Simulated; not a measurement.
# Geometry relaxation, with input and output: SiC

System: SiC (P6₃mc, 4 atoms in the cell).
Method: DFT PBE+D3(BJ), scalar-relativistic, plane waves, PAW, PAW set soft_1, no spin polarisation.

The structure derives from an entry of the Crystallography Open Database. Figures and captions count atoms from 1; the log counts them from 0 in places.

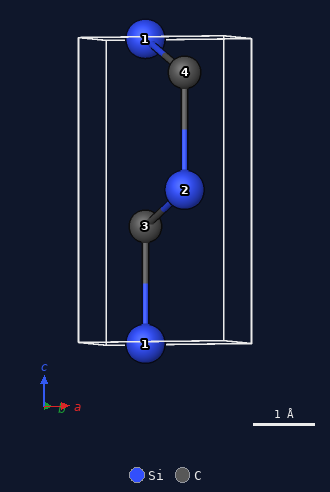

The structure as given in the input (ball-and-stick view of the cell of the calculation, seen at an oblique angle; atoms are numbered from 1 in the order of the input). An atom can appear more than once, as a periodic image. Near neighbours in the periodic cell (some may lie outside the picture): Si has 4 C at 1.87 to 1.94 Å; C has 4 Si at 1.87 to 1.94 Å.

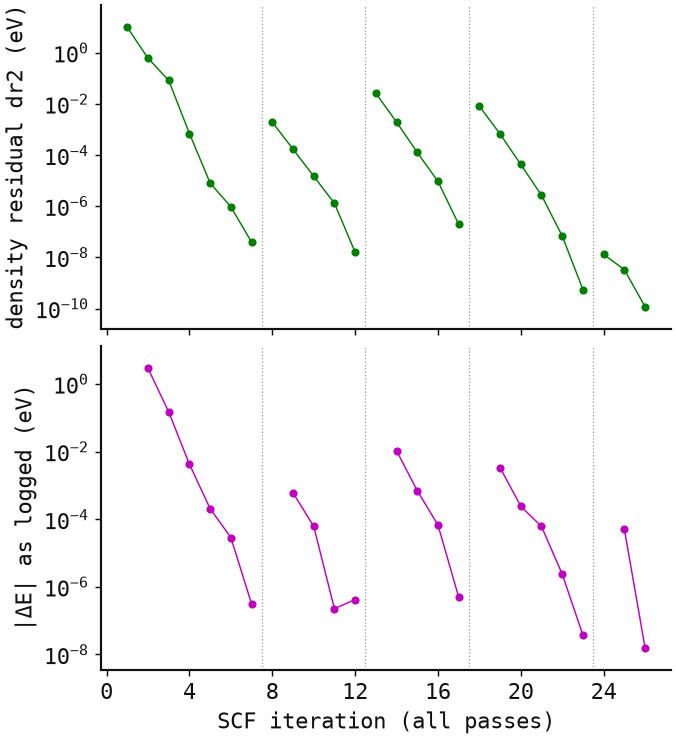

Convergence of the self-consistent field: density residual dr2 and size of the energy change against the SCF iteration. The dotted lines part the SCF passes of the relaxation: geometry steps, rejected trials and re-solves on a re-selected basis. The 5 passes take 3 to 7 iterations each, 26 in all.

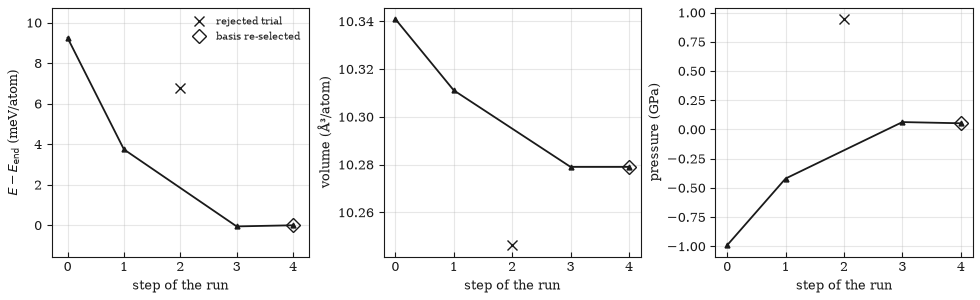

Progress of the relaxation, step by step (the first geometry is step 0 here and step 1 in the log).

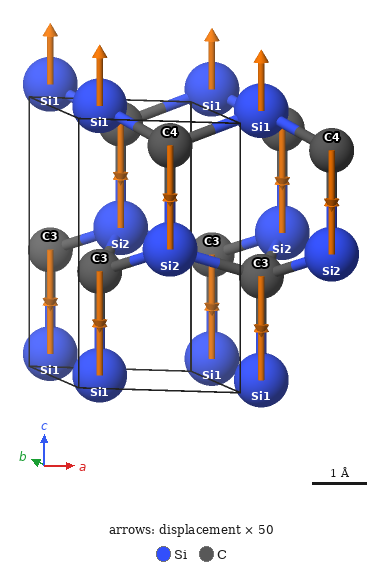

The starting structure with the displacements (without the part carried along by the change of the cell) as orange arrows, magnified 50 times (ball-and-stick view of the cell of the calculation, repeated 2 × 2 × 1, seen slightly off an axis). The largest moves relative to the cell, 0.023 Å, are those of Si1, Si2, C3 and C4. By element the largest moves are Si 0.023 Å, C 0.023 Å. Cell: a = b 3.076 → 3.070 Å (−0.2 %), c 5.048 → 5.037 Å (−0.2 %). Volume −0.6 %. Distances before and after: Si1–C3 1.943 → 1.893 Å, Si1–C4 1.868 → 1.880 Å. The space group stays P6_3mc (No. 186). After 3 geometry steps the energy has fallen by 9.3 meV per atom. The largest force component goes from 0.75 to 0.0021 eV/Å. The pressure goes from −0.99 to 0.05 GPa. The line search rejected the trial step at point 2 (counted from 0) and went back. A last SCF at the same geometry on a re-selected plane-wave basis shifts the energy by +0.1 meV per atom. (Atoms are counted from 1 in the order of the input.)

These pictures come from the run below.

**The input**
```yaml
crystal:
  lattice:
    - [3.0759982064, 0.0, 0.0]
    - [-1.5379991032, 2.6638925888, 0.0]
    - [0.0, 0.0, 5.048]
  atoms:
    - { symbol: Si, position: [0.3333333333, 0.6666666667, 0.0] }
    - { symbol: Si, position: [0.6666666667, 0.3333333333, 0.5] }
    - { symbol: C, position: [0.3333333333, 0.6666666667, 0.385] }
    - { symbol: C, position: [0.6666666667, 0.3333333333, 0.885] }
basis:
  ecutwfc: 420
kpoints:
  mp_grid: { grid: [9, 9, 4] }
hamiltonian:
  xc: pbe
  pseudopotentials: { kind: paw, paw: { folder: soft_1 } }
  dispersion: d3bj
scf:
  occupations: { method: gaussian, width: 0.1 }
output:
  forces: true
  stress: true
  eigenvalues: true
relax:
  adjacent_minimum: "off"
  f_tol: 0.05
  max_steps: 80
  cell: { stress_tol: 0.5 }
```

Command:
```bash
dft run input.yaml --threads 4 --pin off --max-ram 12288MiB --backend cpu --events-out ev --progress --plain --runs-dir out
```

**The program's output**
```
Engine: dft, x86_64-unknown-linux-gnu
Pseudopotentials: kind: paw
Pseudopotential: Si, paw, valence charge 4, recommended cutoff 420 eV (normal), [file]
Pseudopotential: C, paw, valence charge 4, recommended cutoff 420 eV (normal), [file]
Functional definition: PBE
  parameter kappa = 0.804
  parameter beta = 0.06672455060314922
  exchange = pbe_x(kappa = kappa, mu = beta*pi^2/3)
  correlation = pbe_c(beta = beta)
Crystal: 4 atoms, lattice volume = 41.364 Å³
Basis set: ecut = 420 eV, 785 PW (Γ), exchange–correlation on 48×48×72 points (8 copies of the dense FFT grid, shifted against one another)
Bands: 12, of which v1, the nominal top of the filled ones, is band 8 counted from 1 (7 counted from 0)
Symmetry: 12 space group operations
Space group: P63mc (ITA 186), of the structure as read, at distance tolerance 3.5e-5 Å
k-points: 36 of 324 (time reversal used)
Non-local potential: Si, projectors of the file, l = 0: 2, l = 1: 2, l = 2: 1
Non-local potential: C, projectors of the file, l = 0: 2, l = 1: 2, l = 2: 1
PAW form: soft (Blöchl's): semilocal exchange-correlation on the pseudo side does not see the compensation charge
PAW one-centre angular grid: Si, 110 points (default); XC on 64 Gauss nodes
PAW one-centre angular grid: C, 110 points (default); XC on 64 Gauss nodes
Initial density: superposition of atomic densities (chi_scale 0.1, normalization cell, long waves kept (reshape's long-wave potential 0.00 eV rms))
Initial wavefunctions: pseudopotential atomic-orbital guess
Functional: x = pbe(κ = 0.804, μ = 0.2195149727645171), c = pbe(β = 0.06672455060314922)
SCF iter   1: F=—  HF=-1778.508163 eV  |F-HF|=—  |Δ(HF+E_count)|=         —  Δρ=1.39e-1  dr2=9.76e0  ethr=3.10e-3  ⟨swp⟩=5.2  Hψ=2912  notcnv=0
preconditioner: auto → none  [insulator: Δε(μ)=4.354 eV  Ē_g=12.778 eV  σ=0.100 eV  W_gap=1.00  n_scr=2 (ndim 8)  ℏωp=23.1 eV  f_vac=0.000  D(μ)=0.00/eV (n_scr^D=0)  ε∞_Penn≈4.3]
SCF iter   2: F=—  HF=-1775.627236 eV  |F-HF|=—  |Δ(HF+E_count)|=    2.88e0  Δρ=4.91e-2  dr2=6.12e-1  ethr=3.10e-3  ⟨swp⟩=4.1  Hψ=1434  notcnv=0
SCF iter   3: F=—  HF=-1775.479235 eV  |F-HF|=—  |Δ(HF+E_count)|=   1.48e-1  Δρ=1.97e-2  dr2=8.26e-2  ethr=3.10e-3  ⟨swp⟩=2.5  Hψ=970  notcnv=0
SCF iter   4: F=—  HF=-1775.475023 eV  |F-HF|=—  |Δ(HF+E_count)|=   4.21e-3  Δρ=1.50e-3  dr2=6.97e-4  ethr=5.16e-4  ⟨swp⟩=1.5  Hψ=473  notcnv=0
SCF iter   5: F=—  HF=-1775.475229 eV  |F-HF|=—  |Δ(HF+E_count)|=   2.05e-4  Δρ=2.32e-4  dr2=8.02e-6  ethr=4.35e-6  ⟨swp⟩=2.5  Hψ=725  notcnv=0
SCF iter   6: F=—  HF=-1775.475200 eV  |F-HF|=—  |Δ(HF+E_count)|=   2.87e-5  Δρ=5.93e-5  dr2=9.51e-7  ethr=5.01e-8  ⟨swp⟩=2.0  Hψ=720  notcnv=0
SCF iter   7: F=-1775.475200 eV  HF=-1775.475200 eV  |F-HF|=1.90e-8  |Δ(HF+E_count)|=   3.14e-7  Δρ=1.37e-5  dr2=3.95e-8  ethr=6.25e-10  ⟨swp⟩=3.9  Hψ=2169  notcnv=0
SCF 1 converged in 7 iterations: F = -1775.475200 eV  dr2 = 3.95e-8
  greatest PAW one-centre occupation: 0.648 electrons in one spin orbital (limit 2), on the C atom at site 3 (counted from 0), in its partial waves of l = 0
relax step   1: F+E_penalty+E_count = -1775.47519970 eV  Δ(F+E_penalty+E_count) = +0.000e0 eV  max|allowed force component| = 7.512e-1 eV/Å  Δτ_max = 0.0000 Å  P = -0.991 GPa  Ω = 41.364 Å³  (7 SCF iters, dr2 threshold 1.00e-7 eV, accepted)
Crystal: 4 atoms, lattice volume = 41.245 Å³
Initial density: handed on by an earlier stage of this run
Initial wavefunctions: those handed on with the density
iter 1 solved again at ethr=1.17e-5 eV; its pass at ethr=3.10e-3 eV (dr2=1.88e-3 eV) is discarded
SCF iter   1: F=—  HF=-1775.497898 eV  |F-HF|=—  |Δ(HF+E_count)|=         —  Δρ=2.17e-3  dr2=1.94e-3  ethr=1.17e-5  ⟨swp⟩=2.6  Hψ=3060  notcnv=0
preconditioner: auto → none  [insulator: Δε(μ)=2.373 eV  Ē_g=11.951 eV  σ=0.100 eV  W_gap=1.00  n_scr=2 (ndim 8)  ℏωp=23.1 eV  f_vac=0.000  D(μ)=0.00/eV (n_scr^D=0)  ε∞_Penn≈4.7]
SCF iter   2: F=—  HF=-1775.497294 eV  |F-HF|=—  |Δ(HF+E_count)|=   6.05e-4  Δρ=7.62e-4  dr2=1.71e-4  ethr=1.17e-5  ⟨swp⟩=2.3  Hψ=695  notcnv=0
SCF iter   3: F=—  HF=-1775.497232 eV  |F-HF|=—  |Δ(HF+E_count)|=   6.20e-5  Δρ=2.39e-4  dr2=1.49e-5  ethr=1.07e-6  ⟨swp⟩=2.6  Hψ=726  notcnv=0
SCF iter   4: F=—  HF=-1775.497232 eV  |F-HF|=—  |Δ(HF+E_count)|=   2.26e-7  Δρ=8.26e-5  dr2=1.31e-6  ethr=9.31e-8  ⟨swp⟩=2.0  Hψ=662  notcnv=0
SCF iter   5: F=-1775.497232 eV  HF=-1775.497232 eV  |F-HF|=1.25e-8  |Δ(HF+E_count)|=   4.20e-7  Δρ=9.77e-6  dr2=1.59e-8  ethr=2.50e-9  ⟨swp⟩=5.7  Hψ=2196  notcnv=0
SCF 2 converged in 5 iterations: F = -1775.497232 eV  dr2 = 1.59e-8
relax step   2: F+E_penalty+E_count = -1775.49723216 eV  Δ(F+E_penalty+E_count) = -2.203e-2 eV  max|allowed force component| = 4.444e-1 eV/Å  Δτ_max = 0.0123 Å  P = -0.420 GPa  Ω = 41.245 Å³  energy of the carried Pulay correction = +1.064e-4 eV  (5 SCF iters, dr2 threshold 4.00e-7 eV, accepted)
Crystal: 4 atoms, lattice volume = 40.985 Å³
iter 1 solved again at ethr=1.57e-4 eV; its pass at ethr=3.10e-3 eV (dr2=2.51e-2 eV) is discarded
SCF iter   1: F=—  HF=-1775.496608 eV  |F-HF|=—  |Δ(HF+E_count)|=         —  Δρ=8.49e-3  dr2=2.60e-2  ethr=1.57e-4  ⟨swp⟩=1.0  Hψ=3353  notcnv=0
preconditioner: auto → none  [insulator: Δε(μ)=2.223 eV  Ē_g=12.004 eV  σ=0.100 eV  W_gap=1.00  n_scr=2 (ndim 8)  ℏωp=23.2 eV  f_vac=0.000  D(μ)=0.00/eV (n_scr^D=0)  ε∞_Penn≈4.7]
SCF iter   2: F=—  HF=-1775.485961 eV  |F-HF|=—  |Δ(HF+E_count)|=   1.06e-2  Δρ=2.70e-3  dr2=1.96e-3  ethr=1.57e-4  ⟨swp⟩=2.3  Hψ=702  notcnv=0
SCF iter   3: F=—  HF=-1775.485263 eV  |F-HF|=—  |Δ(HF+E_count)|=   6.98e-4  Δρ=6.63e-4  dr2=1.28e-4  ethr=1.23e-5  ⟨swp⟩=2.5  Hψ=718  notcnv=0
SCF iter   4: F=—  HF=-1775.485195 eV  |F-HF|=—  |Δ(HF+E_count)|=   6.77e-5  Δρ=2.22e-4  dr2=9.32e-6  ethr=7.97e-7  ⟨swp⟩=2.0  Hψ=684  notcnv=0
SCF iter   5: F=-1775.485196 eV  HF=-1775.485196 eV  |F-HF|=7.64e-8  |Δ(HF+E_count)|=   5.00e-7  Δρ=3.16e-5  dr2=1.99e-7  ethr=2.50e-9  ⟨swp⟩=4.6  Hψ=2476  notcnv=0
SCF 3 converged in 5 iterations: F = -1775.485196 eV  dr2 = 1.99e-7
  greatest PAW one-centre occupation: 0.649 electrons in one spin orbital (limit 2), on the C atom at site 3 (counted from 0), in its partial waves of l = 0
relax step   3: F+E_penalty+E_count = -1775.48519566 eV  Δ(F+E_penalty+E_count) = +1.204e-2 eV  max|allowed force component| = 4.828e-1 eV/Å  Δτ_max = 0.0174 Å  P = +0.945 GPa  Ω = 40.985 Å³  energy of the carried Pulay correction = +3.386e-4 eV  (5 SCF iters, dr2 threshold 4.00e-7 eV, rejected (line search))
Crystal: 4 atoms, lattice volume = 41.116 Å³
iter 1 solved again at ethr=5.09e-5 eV; its pass at ethr=3.10e-3 eV (dr2=8.15e-3 eV) is discarded
SCF iter   1: F=—  HF=-1775.516103 eV  |F-HF|=—  |Δ(HF+E_count)|=         —  Δρ=4.77e-3  dr2=8.15e-3  ethr=5.09e-5  ⟨swp⟩=1.1  Hψ=3162  notcnv=0
preconditioner: auto → none  [insulator: Δε(μ)=2.290 eV  Ē_g=11.968 eV  σ=0.100 eV  W_gap=1.00  n_scr=2 (ndim 8)  ℏωp=23.2 eV  f_vac=0.000  D(μ)=0.00/eV (n_scr^D=0)  ε∞_Penn≈4.7]
SCF iter   2: F=—  HF=-1775.512742 eV  |F-HF|=—  |Δ(HF+E_count)|=   3.36e-3  Δρ=1.57e-3  dr2=6.66e-4  ethr=5.09e-5  ⟨swp⟩=2.4  Hψ=717  notcnv=0
SCF iter   3: F=—  HF=-1775.512500 eV  |F-HF|=—  |Δ(HF+E_count)|=   2.42e-4  Δρ=3.80e-4  dr2=4.30e-5  ethr=4.16e-6  ⟨swp⟩=2.6  Hψ=726  notcnv=0
SCF iter   4: F=—  HF=-1775.512439 eV  |F-HF|=—  |Δ(HF+E_count)|=   6.11e-5  Δρ=1.25e-4  dr2=2.69e-6  ethr=2.69e-7  ⟨swp⟩=2.0  Hψ=687  notcnv=0
SCF iter   5: F=—  HF=-1775.512441 eV  |F-HF|=—  |Δ(HF+E_count)|=   2.38e-6  Δρ=1.98e-5  dr2=6.91e-8  ethr=1.68e-8  ⟨swp⟩=2.1  Hψ=720  notcnv=0
SCF iter   6: F=-1775.512441 eV  HF=-1775.512441 eV  |F-HF|=6.46e-10  |Δ(HF+E_count)|=   3.75e-8  Δρ=1.72e-6  dr2=5.54e-10  ethr=2.50e-11  ⟨swp⟩=6.1  Hψ=2117  notcnv=0
SCF 4 converged in 6 iterations: F = -1775.512441 eV  dr2 = 5.54e-10
relax step   4: F+E_penalty+E_count = -1775.51244134 eV  Δ(F+E_penalty+E_count) = -1.521e-2 eV  max|allowed force component| = 2.088e-3 eV/Å  Δτ_max = 0.0108 Å  P = +0.063 GPa  Ω = 41.116 Å³  energy of the carried Pulay correction = +2.210e-4 eV  (6 SCF iters, accepted)
Initial wavefunctions: pseudopotential atomic-orbital guess (no wavefunctions were taken with the density)
iter 1 solved again at ethr=6.62e-8 eV; its pass at ethr=3.10e-3 eV (dr2=1.06e-5 eV) is discarded
SCF iter   1: F=—  HF=-1775.512267 eV  |F-HF|=—  |Δ(HF+E_count)|=         —  Δρ=1.60e-5  dr2=1.32e-8  ethr=6.62e-8  ⟨swp⟩=3.9  Hψ=4572  notcnv=0
preconditioner: auto → none  [insulator: Δε(μ)=2.271 eV  Ē_g=11.972 eV  σ=0.100 eV  W_gap=1.00  n_scr=2 (ndim 8)  ℏωp=23.2 eV  f_vac=0.000  D(μ)=0.00/eV (n_scr^D=0)  ε∞_Penn≈4.7]
SCF iter   2: F=—  HF=-1775.512216 eV  |F-HF|=—  |Δ(HF+E_count)|=   5.08e-5  Δρ=8.30e-6  dr2=3.33e-9  ethr=2.50e-11  ⟨swp⟩=5.1  Hψ=2561  notcnv=0
SCF iter   3: F=-1775.512216 eV  HF=-1775.512216 eV  |F-HF|=4.35e-10  |Δ(HF+E_count)|=   1.60e-8  Δρ=1.37e-6  dr2=1.19e-10  ethr=2.08e-11  ⟨swp⟩=2.1  Hψ=1559  notcnv=0
SCF 5 converged in 3 iterations: F = -1775.512216 eV  dr2 = 1.19e-10
  greatest PAW one-centre occupation: 0.648 electrons in one spin orbital (limit 2), on the C atom at site 2 (counted from 0), in its partial waves of l = 0
relax step   5: F+E_penalty+E_count = -1775.51221587 eV  Δ(F+E_penalty+E_count) = +2.255e-4 eV  max|allowed force component| = 2.094e-3 eV/Å  Δτ_max = 0.0000 Å  P = +0.053 GPa  Ω = 41.116 Å³  stress off target by 6.28e-2 GPa  SCF on the basis re-selected at this cell (its energy is not comparable with the rows above)  (3 SCF iters)
basis re-selected at this cell: Δ(F+E_penalty+E_count) = +2.255e-4 eV, ΔP = -0.010 GPa vs the last step (what re-selecting the basis moved, of the pressure what is left beyond the Pulay correction that the steps carried, after the strain that the cell walked since its last selection, with what the two solves' SCF thresholds leave and, on support functions, any second-order correction that the steps lacked; it is no measure of the basis error at this ecutwfc). This SCF's stress stands 6.28e-2 GPa from its target on what of the cell is left free (relax.cell.stress_tol is 5.00e-1 GPa) and its largest allowed force component is 2.09e-3 eV/Å (relax.f_tol is 5.00e-2 eV/Å): within both
SCF converged after 3 iterations
Free energy (F): -1775.512216 eV
Harris-Foulkes:  -1775.512216 eV  (|F-HF|=4.35e-10)
Internal energy: -1775.512216 eV  (E = F + TS)
E sigma→0 (E₀):  -1775.512216 eV
Fermi energy:    10.845321 eV
--- Per-component energies (eV) ---
  E_band       = 58.487137
  E_kinetic    = 267.554936
  E_local      = -191.784373  (includes V_loc(G=0)·N_el)
  E_nonlocal   = 90.408322
  E_hartree    = 64.453244
  E_xc         = -211.643236
  E_vxc        = -217.790285  (∫ρ·V_xc dr)
  E_paw        = -1223.317286  (= ΣΔE_a)
  E_vpaw       = -18.808073  (= ΣTr[D̂ρ^β])
  E_aug_tail   = 0.000107  (compensation charges beyond the density's cutoff)
  E_ewald      = -569.973317
  E_disp       = -1.210612  (pairwise vdW)
  E_smearing   = -0.000000  (= −TS)
  E_closure    = 0.000000  (closes the sum)
  Σ components = -1775.512216   (vs F -1775.512216, Δ=0.00e0)
--- Forces (eV/Å), atoms counted from 1 ---
  atom   1  Si     0.00000000     0.00000000     0.00209253
  atom   2  Si     0.00000000     0.00000000     0.00209253
  atom   3  C      0.00000000    -0.00000000    -0.00209504
  atom   4  C      0.00000000    -0.00000000    -0.00209504
  max |Σ_I F_I| component: 5.03e-6 eV/Å
--- Stress (GPa, compression-positive) ---
        0.048382      -0.000000      -0.000000
       -0.000000       0.048382      -0.000000
       -0.000000      -0.000000       0.062833
  P = ⅓ Tr σ = 0.0532 GPa (0.532 kbar)
--- Band table (eV; the first three rows and the last of 36) ---
  k-point 0: bands = ["-5.9104", "-2.3193", "0.9740", "8.3884", "8.3884", "9.6014", "9.7100", "9.7100", "14.5542", "15.9636", "16.4113", "16.4113"]
  k-point 1: bands = ["-5.6046", "-3.3467", "2.4960", "8.0978", "8.5570", "8.5570", "9.4877", "9.4877", "14.8363", "16.5300", "16.5300", "16.7741"]
  k-point 2: bands = ["-4.7096", "-4.7096", "5.2600", "5.2600", "8.9956", "8.9956", "8.9956", "8.9956", "15.6466", "15.6466", "17.0910", "17.0910"]
  k-point 35: bands = ["-1.0890", "-1.0890", "1.9386", "1.9386", "4.0401", "4.0401", "7.9710", "7.9710", "14.8123", "14.8123", "15.7421", "15.7421"]
--- Relaxed structure (4 steps of the walk, 3 accepted, 1 SCFs on fresh bases) ---
  F+E_penalty+E_count = -1775.51221587 eV   max|allowed force component| = 2.094e-3 eV/Å   (the final SCF, on the basis selected at the relaxed cell)
  cell:  # Å, volume = 41.1163 Å³
    - [3.070018993829487, 1.1063765841335757e-19, 2.308830894236471e-19]
    - [-1.5350094969147434, 2.658714438757077, -1.1544154471182367e-19]
    - [3.7890068757907407e-19, -4.216742162040747e-34, 5.037335441710884]
  atoms:
    - { symbol: Si, position: [0.3333333333333333, 0.6666666666666666, 0.004575926816643816] }
    - { symbol: Si, position: [0.6666666666666666, 0.3333333333333333, 0.5045759268166438] }
    - { symbol: C, position: [0.3333333333333333, 0.6666666666666666, 0.3804240731833562] }
    - { symbol: C, position: [0.6666666666666666, 0.3333333333333333, 0.8804240731833561] }
```

**Trajectory as extended XYZ (Å, eV, eV/Å), 5 frames, from step=1 to step=5**
```
4
Lattice="3.0760 0.0000 0.0000 -1.5380 2.6639 0.0000 0.0000 0.0000 5.0480" Properties=species:S:1:pos:R:3:forces:R:3 step=1 energy=-1775.47520 pressure_GPa=-0.99
Si    0.0000    1.7759    0.0000    0.0000   0.0000   0.7512
Si    1.5380    0.8880    2.5240    0.0000   0.0000   0.7512
C     0.0000    1.7759    1.9435    0.0000   0.0000  -0.7512
C     1.5380    0.8880    4.4675    0.0000   0.0000  -0.7512
4
Lattice="3.0647 0.0000 0.0000 -1.5323 2.6541 0.0000 0.0000 0.0000 5.0707" Properties=species:S:1:pos:R:3:forces:R:3 step=2 energy=-1775.49723 pressure_GPa=-0.42
Si    0.0000    1.7694    0.0124    0.0000   0.0000   0.4444
Si    1.5323    0.8847    2.5477    0.0000   0.0000   0.4444
C     0.0000    1.7694    1.9399    0.0000   0.0000  -0.4444
C     1.5323    0.8847    4.4752    0.0000   0.0000  -0.4444
4
Lattice="3.0862 0.0000 0.0000 -1.5431 2.6728 0.0000 0.0000 0.0000 4.9686" Properties=species:S:1:pos:R:3:forces:R:3 step=3 energy=-1775.48520 pressure_GPa=0.95 accepted=F
Si    0.0000    1.7818    0.0293    0.0000   0.0000  -0.4827
Si    1.5431    0.8909    2.5136    0.0000   0.0000  -0.4827
C     0.0000    1.7818    1.8836    0.0000   0.0000   0.4828
C     1.5431    0.8909    4.3679    0.0000   0.0000   0.4828
4
Lattice="3.0700 0.0000 0.0000 -1.5350 2.6587 0.0000 0.0000 0.0000 5.0373" Properties=species:S:1:pos:R:3:forces:R:3 step=4 energy=-1775.51244 pressure_GPa=0.06
Si    0.0000    1.7725    0.0231    0.0000   0.0000   0.0021
Si    1.5350    0.8862    2.5417    0.0000   0.0000   0.0021
C     0.0000    1.7725    1.9163    0.0000   0.0000  -0.0021
C     1.5350    0.8862    4.4350    0.0000   0.0000  -0.0021
4
Lattice="3.0700 0.0000 0.0000 -1.5350 2.6587 0.0000 0.0000 0.0000 5.0373" Properties=species:S:1:pos:R:3:forces:R:3 step=5 energy=-1775.51222 pressure_GPa=0.05
Si    0.0000    1.7725    0.0231    0.0000   0.0000   0.0021
Si    1.5350    0.8862    2.5417    0.0000   0.0000   0.0021
C     0.0000    1.7725    1.9163    0.0000   0.0000  -0.0021
C     1.5350    0.8862    4.4350    0.0000   0.0000  -0.0021
```

**Key numbers**

- outcome: converged
- space group (tolerance 0.01 Å): P6₃mc (186)
- electrons treated: 16
- free energy: −1775.5122 eV
- Fermi energy: 10.845 eV
- gap on the k-point mesh: 2.27 eV
- pressure: 0.05 GPa
- final volume: 41.12 Å³
- largest force (length of the vector) at the end: 0.002 eV/Å
- final cell: a = 3.070 Å, b = 3.070 Å, c = 5.037 Å, α = 90.00°, β = 90.00°, γ = 120.00°
- hardware: 4 threads of Intel Xeon (Granite Rapids), 32 GiB of memory available, shared host
- wall time: 2 s (CPU time 6.7 s)
- peak memory: 0.38 GiB
